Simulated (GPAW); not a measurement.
# Magnetic state of CrBr2 from several starts, part 2 of 2

A self-consistent run ends on one state, which hangs on the start. Several orders of CrBr2 are started in GPAW and their energies compared.

GPAW 26.7.0; PBE with U = 3.5 eV on Cr d; plane waves with GPAW's PAW setups, scalar-relativistic.

So far. Step 2 (Run 1 (ferro +)): After 14 cycles the largest moment stands at 3.60 μB.

## (3) Start 2: antiferro q=(1/2,1/2,0) +-

Reversing part of the moments tests the sign of the couplings between them.

This order needs a doubled cell of 6 atoms. Its mesh is chosen so that both cells sample the same points.

order2.py reads:

```python
import json
import numpy as np
from ase import Atoms
from ase.parallel import paropen, parprint
from gpaw import GPAW

atoms = Atoms(['Cr', 'Cr', 'Br', 'Br', 'Br', 'Br'],
    cell=[[7.489338, -3.66211, 0.0],
         [7.489338, 0.0, 0.0],
         [-0.726847, 0.0, 6.465946]],
    scaled_positions=[[0.0, 0.0, 0.0],
         [0.5, 0.0, 0.0],
         [0.0, 0.645774, 0.233228],
         [0.5, 0.645774, 0.233228],
         [0.0, 0.354226, 0.766772],
         [0.5, 0.354226, 0.766772]],
    pbc=True,
    magmoms=[3.0, -3.0, 0.0, 0.0, 0.0, 0.0])
atoms.calc = GPAW(mode={'name': 'pw', 'ecut': 550},
    xc='PBE',
    kpts={'size': (5, 10, 6), 'gamma': True},
    occupations={'name': 'fermi-dirac', 'width': 0.05},
    convergence={'density': 1e-05, 'energy': 1e-05},
    maxiter=200,
    setups={'Cr': ':d,3.5'},
    txt='order2.txt')
e = atoms.get_potential_energy(force_consistent=True)
res = {'free_energy': e, 'energy_sigma0': atoms.get_potential_energy(), 'fermi_energy': atoms.calc.get_fermi_level()}
res['moments'] = atoms.get_magnetic_moments().tolist()
res['total'] = atoms.get_magnetic_moment()
parprint('site moments (muB):', np.round(res['moments'], 3))
parprint(f"total moment: {res['total']:.3f} muB")
parprint(f'free energy: {e:.6f} eV')
atoms.calc.write('order2.gpw')
with paropen('results.json', 'w') as f:
    json.dump(res, f)
```

Launch:

```sh
$ OMP_NUM_THREADS=1 mpirun -n 4 gpaw python order2.py > order2.log
```

Numbers of over 12 decimals in the logs are rounded to 6 here.

The program printed:

```text
UserWarning: The angles between your unit-cell vectors are 96.4, 95.8 and 26.1 degrees.  Results may be wrong!  Please Niggli-reduce your unit-cell so that the angles are closer to 90 degrees:

  from ase.build import niggli_reduce
  niggli_reduce(atoms)

UserWarning: The angles between your unit-cell vectors are 96.4, 95.8 and 26.1 degrees.  Results may be wrong!  Please Niggli-reduce your unit-cell so that the angles are closer to 90 degrees:

  from ase.build import niggli_reduce
  niggli_reduce(atoms)

UserWarning: The angles between your unit-cell vectors are 96.4, 95.8 and 26.1 degrees.  Results may be wrong!  Please Niggli-reduce your unit-cell so that the angles are closer to 90 degrees:

  from ase.build import niggli_reduce
  niggli_reduce(atoms)

UserWarning: The angles between your unit-cell vectors are 96.4, 95.8 and 26.1 degrees.  Results may be wrong!  Please Niggli-reduce your unit-cell so that the angles are closer to 90 degrees:

  from ase.build import niggli_reduce
  niggli_reduce(atoms)

site moments (muB): [ 3.595 -3.595  0.046 -0.046  0.046 -0.046]
total moment: -0.000 muB
free energy: -29.237412 eV

--- order2.txt ---
Input parameters:
  mode=PW(ecut=550),
  convergence={'density': 1e-05, 'energy': 1e-05},
  kpts=MonkhorstPack(size=(5, 10, 6), gamma=True),
  maxiter=200,
  occupations=Occupations(name='fermi-dirac', width=0.05),
  setups={'Cr': ':d,3.5'},
  xc=XC(name='PBE')

Diagonalizing LCAO Hamiltonian
Converting LCAO to pw mode

              Br
                     Br

                    Br
                            Br
        Cr
                Cr

Atoms  # Å, Bohr magnetons
|   | symbol |        x |         y |        z |    initial magnetic moments |
|---|--------|----------|-----------|----------|-----------------------------|
| 0 |     Cr | 0.000000 |  0.000000 | 0.000000 | ( 0.0000,  0.0000,  3.0000) |
| 1 |     Cr | 3.744669 | -1.831055 | 0.000000 | ( 0.0000,  0.0000, -3.0000) |
| 2 |     Br | 4.666899 |  0.000000 | 1.508040 | ( 0.0000,  0.0000,  0.0000) |
| 3 |     Br | 8.411568 | -1.831055 | 1.508040 | ( 0.0000,  0.0000,  0.0000) |
| 4 |     Br | 2.095592 |  0.000000 | 4.957906 | ( 0.0000,  0.0000,  0.0000) |
| 5 |     Br | 5.840261 | -1.831055 | 4.957906 | ( 0.0000,  0.0000,  0.0000) |

Unit cell  # Å
| periodic |         x |         y |        z |  lengths |    angles |
|----------|-----------|-----------|----------|----------|-----------|
|      yes |  7.489338 | -3.662110 | 0.000000 | 8.336740 | 96.413782 |
|      yes |  7.489338 |  0.000000 | 0.000000 | 7.489338 | 95.759511 |
|      yes | -0.726847 |  0.000000 | 6.465946 | 6.506671 | 26.057545 |

Number of symmetries: 2

BZ-sampling:
  Number of BZ points: 300
  Number of IBZ points: 152

  Monkhorst-Pack size: [5, 10, 6]
  Monkhorst-Pack shift: [0.0, 0.05, 0.083333]

Plane wave coefficients: 5226
Cutoff: 550.0 eV

Spin-components: 2 (collinear spins)
Bands:           28
Projectors:      32
Spin-degeneracy: 1
Datatype:        complex128

Parallelization:
  kpt:    4
  domain: 1
  band:   1

Density:
  Valence electrons: 40.0
  Components: 2
  Grid points: [48 42 36]
  Charge: 0.0  # |e|

Potential:
  Grid points: [48 42 36]

[... setups left out ...]
Reference energy: -340773.745816  # eV

eigensolver:
  PPCG
  Converge bands: occupied
  niter=2

density mixing:
  MSR1-Mixer
  Pratt-step length: 0.05
  Maximum mixing coefficient: 0.75
  Old densities: 10
  SVD Regularization: 0.005
  Good broyden scale: 1.0
  Trust region scale: 1.0
  Backstep threshold: 4.0
  History deletion threshold: 6.0
  Fourier metric: weight=20.0, sigma=0.015

occupation numbers:
  Fermi-Dirac:
    width: 0.0500  # eV

poisson solver:
  ecut: 4400.0  # eV

xc functional:
  name: PBE with 2 nearest neighbor stencil

convergence criteria:
- Maximum integral of absolute [dens]ity change: 1e-05 electrons / valence electron
- Maximum [total energy] change in last 3 cyles: 1e-05 eV / valence electron
- Maximum integral of absolute [eigenst]ate change: 4e-08 eV^2 / valence electron
maximum number of iterations: 200

SCF iterations
|iter     |      energy | eigst |  dens |  magmom |
|---------|-------------|-------|-------|---------|
|iter:   1|  -26.543754 | +0.05 |       |  +0.0000|
|iter:   2|  -26.078721 | -1.79 | -0.67 |  -0.0000|
|iter:   3|  -28.071607 | -1.86 | -0.73 |  +0.0000|
|iter:   4|  -29.183046 | -1.93 | -1.06 |  +0.0000|
|iter:   5|  -29.227397 | -2.90 | -1.82 |  -0.0000|
|iter:   6|  -29.234695 | -3.68 | -2.17 |  +0.0000|
|iter:   7|  -29.237280 | -3.86 | -2.41 |  +0.0000|
|iter:   8|  -29.237401 | -4.35 | -2.89 |  +0.0000|
|iter:   9|  -29.237410c| -5.62 | -3.56 |  +0.0000|
|iter:  10|  -29.237412c| -6.19 | -3.96 |  -0.0000|
|iter:  11|  -29.237412c| -6.80 | -4.24 |  +0.0000|
|iter:  12|  -29.237412c| -7.33 | -4.70 |  +0.0000|
|iter:  13|  -29.237412c| -7.59c| -5.07c|  -0.0000|

Converged in 13 steps
Energy contributions relative to reference atoms: (reference = -340773.745816)

Energy contributions:
  Kinetic:          48.158883
  Coulomb:         -48.953793
  Zero:             -0.036657
  External:          0.000000
  Xc:              -28.405845
  Entropy:          -0.000000
  Spinorbit:         0.000000
  ----------------------------
  Free energy:     -29.237412
  Extrapolated:    -29.237412

dipole moment: (-49.633017, 8.649405, -30.543420)  # |e|*Ang

Total magnetic moment: (0.000000, 0.000000, -0.000000)

Local magnetic moments
|        x |        y |         z |
|----------|----------|-----------|
| 0.000000 | 0.000000 |  3.594775 |  # Cr   0
| 0.000000 | 0.000000 | -3.594775 |  # Cr   1
| 0.000000 | 0.000000 |  0.045943 |  # Br   2
| 0.000000 | 0.000000 | -0.045943 |  # Br   3
| 0.000000 | 0.000000 |  0.045943 |  # Br   4
| 0.000000 | 0.000000 | -0.045943 |  # Br   5

Fermi level: 2.298
Eigenvalues  # (at kpt = [0.000, 0.000, 0.000])
| band index |      eig [eV] | occ [0-1] |      eig [eV] | occ [0-1] |
|------------|---------------|-----------|---------------|-----------|
|          0 |       -12.945 |     1.000 |       -12.945 |     1.000 |
|        ... |               |           |               |           |
|         12 |        -0.486 |     1.000 |        -0.486 |     1.000 |
|         13 |        -0.108 |     1.000 |        -0.108 |     1.000 |
|         14 |         0.004 |     1.000 |         0.004 |     1.000 |
|         15 |         0.493 |     1.000 |         0.493 |     1.000 |
|         16 |         0.497 |     1.000 |         0.497 |     1.000 |
|         17 |         0.577 |     1.000 |         0.577 |     1.000 |
|         18 |         0.584 |     1.000 |         0.584 |     1.000 |
|         19 |         1.073 |     1.000 |         1.073 |     1.000 |
|         20 |         4.661 |     0.000 |         4.661 |     0.000 |
|         21 |         5.357 |     0.000 |         5.357 |     0.000 |
|         22 |         5.703 |     0.000 |         5.703 |     0.000 |
|         23 |         6.828 |     0.000 |         6.828 |     0.000 |
|         24 |         6.890 |     0.000 |         6.890 |     0.000 |
|         25 |         7.265 |     0.000 |         7.265 |     0.000 |
|         26 |         7.392 |     0.000 |         7.392 |     0.000 |
|         27 |         7.526 |     0.000 |         7.526 |     0.000 |

Gap: 3.205 eV
Transition (v -> c):
  (s=1, k=3, n=19, [0.00, 0.00, 0.50]) -> (s=0, k=60, n=20, [0.20, 0.00, 0.33])
Direct/indirect transitions are different
Direct gap: 3.219 eV
Transition at: (s=1->0, k=61, n=19, [0.20, 0.00, 0.50])
```

The job ended after 5.8 min (4 MPI ranks of Arm Neoverse V2, shared host; peak memory 2.2 GiB; 23 min of CPU time).

The program warns that the cell vectors are strongly skewed. A reduced cell would be the safer input.

Spin moment in the augmentation sphere by atom:

```
atom  spin moment in the augmentation sphere (μB)
 Cr1                                         3.59
 Cr2                                        -3.59
 Br3                                         0.05
 Br4                                        -0.05
 Br5                                         0.05
 Br6                                        -0.05
```

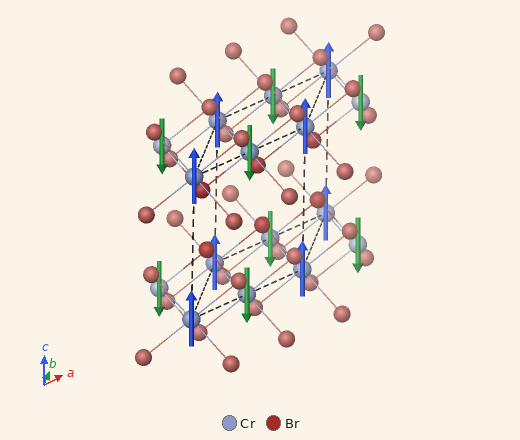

Spin moment in the augmentation sphere as arrows, the longest 3.59 μB. Up and down stand for the sign. Arrows give size and sign along the axis of quantisation, drawn up and down the page. The two directions have two colours. Some periodic images of atoms are drawn too.

This step gave:

```
magnetization : 0 μB
final state   : antiferromagnetic
```

It lies 3.76 meV a seeded atom under the first start, and its largest moment is 3.59 μB against 3.60 μB.

## (4) Start 3: no spin polarisation

This run holds no moments, which gives a state to set the others against.

nospin.py reads:

```python
import json
import numpy as np
from ase import Atoms
from ase.parallel import paropen, parprint
from gpaw import GPAW

atoms = Atoms(['Cr', 'Br', 'Br'],
    cell=[[3.744669, -1.831055, 0.0],
         [3.744669, 1.831055, 0.0],
         [-0.726847, 0.0, 6.465946]],
    scaled_positions=[[0.0, 0.0, 0.0],
         [0.645774, 0.645774, 0.233228],
         [0.354226, 0.354226, 0.766772]],
    pbc=True)
atoms.calc = GPAW(mode={'name': 'pw', 'ecut': 550},
    xc='PBE',
    kpts={'size': (10, 10, 6), 'gamma': True},
    occupations={'name': 'fermi-dirac', 'width': 0.05},
    convergence={'density': 1e-05, 'energy': 1e-05},
    maxiter=200,
    setups={'Cr': ':d,3.5'},
    txt='nospin.txt')
e = atoms.get_potential_energy(force_consistent=True)
res = {'free_energy': e, 'energy_sigma0': atoms.get_potential_energy(), 'fermi_energy': atoms.calc.get_fermi_level()}
parprint(f'free energy: {e:.6f} eV')
atoms.calc.write('nospin.gpw')
with paropen('results.json', 'w') as f:
    json.dump(res, f)
```

Launch:

```sh
$ OMP_NUM_THREADS=1 mpirun -n 4 gpaw python nospin.py > nospin.log
```

The program printed:

```text
free energy: -11.261780 eV

--- nospin.txt ---
Input parameters:
  mode=PW(ecut=550),
  convergence={'density': 1e-05, 'energy': 1e-05},
  kpts=MonkhorstPack(size=(10, 10, 6), gamma=True),
  maxiter=200,
  occupations=Occupations(name='fermi-dirac', width=0.05),
  setups={'Cr': ':d,3.5'},
  xc=XC(name='PBE')

Diagonalizing LCAO Hamiltonian
Converting LCAO to pw mode

            Br

                  Br

       Cr

[...]
|          5 |         0.490 |     2.000 |
[...]
|         12 |         5.667 |     0.000 |
|         13 |         6.131 |     0.000 |
|         14 |         6.824 |     0.000 |
|         15 |         9.597 |     0.000 |

Gap: 2.396 eV
Transition (v -> c):
  (s=0, k=140, n=9, [0.50, 0.00, 0.00]) -> (s=0, k=0, n=10, [0.00, 0.00, 0.00])
Direct/indirect transitions are different
Direct gap: 2.721 eV
Transition at: (s=0, k=140, n=9, [0.50, 0.00, 0.00])

[key lines of the parts left out:]
Free energy:     -11.261780
Converged in 33 steps
dipole moment: (-16.124374, 0.000000, -15.417297)  # |e|*Ang
Fermi level: 2.819
```

It took 81 s on 4 MPI ranks; peak memory 0.9 GiB.

Read from the output:

- final state: non-magnetic (no spin polarisation)

It lies 3353 meV a seeded atom over the first start.

## (5) Energies of the orders

These are free energies at a smearing of 0.05 eV, so its entropy term is in the differences. They are divided by the number of seeded atoms, so that cells of unlike size compare. Wavevectors q in the names are fractions of the reciprocal vectors of the first run's cell.

Orders:

```
                     start        final state  typed order kept  energy over the lowest (meV a seeded atom)  largest site moment (μB)  net moment (μB a primitive cell)  mesh matched  CPU time (s)
                   ferro +      ferromagnetic               yes                                       3.764                     3.599                                 4           yes         312.8
antiferro q=(1/2,1/2,0) +-  antiferromagnetic               yes                                           0                     3.595                                 0           yes          1395
      no spin polarisation       non-magnetic                 -                                        3357                         0                                 0           yes         323.9
```

## (6) What came out

* lowest state found: antiferromagnetic (typed antiferro q=(1/2,1/2,0) +-)
* largest site moment: 3.59 μB
* next state: ferromagnetic, 3.76 meV a seeded atom higher
* run without spin seeds, over the lowest: 3357 meV a seeded atom

What this shows: The lowest state found is antiferromagnetic, reached from the start antiferro q=(1/2,1/2,0) +-, with moments up to 3.59 μB. The two lowest states lie so close that the mesh, the functional or spin–orbit coupling could swap them. Only 3 starts are shown; other collinear patterns, canted and longer-period orders are not.

[Logs and program files are shortened in this print: banners, set-up blocks, solver, clock and traceback lines can be left out without a mark of their own.]

[Logs are printed without paths, hosts, clocks, repeated set-up lines and the standing remarks that a program may print on its own settings, such as how far it seeks lower states.]

[Hosts, paths, dates, database ids (printed as entryN), source tags and the programs' standing remarks are cut or masked in the printed files.]

[Where a cell is said to come from a database of computed structures, the database is the Materials Project.]
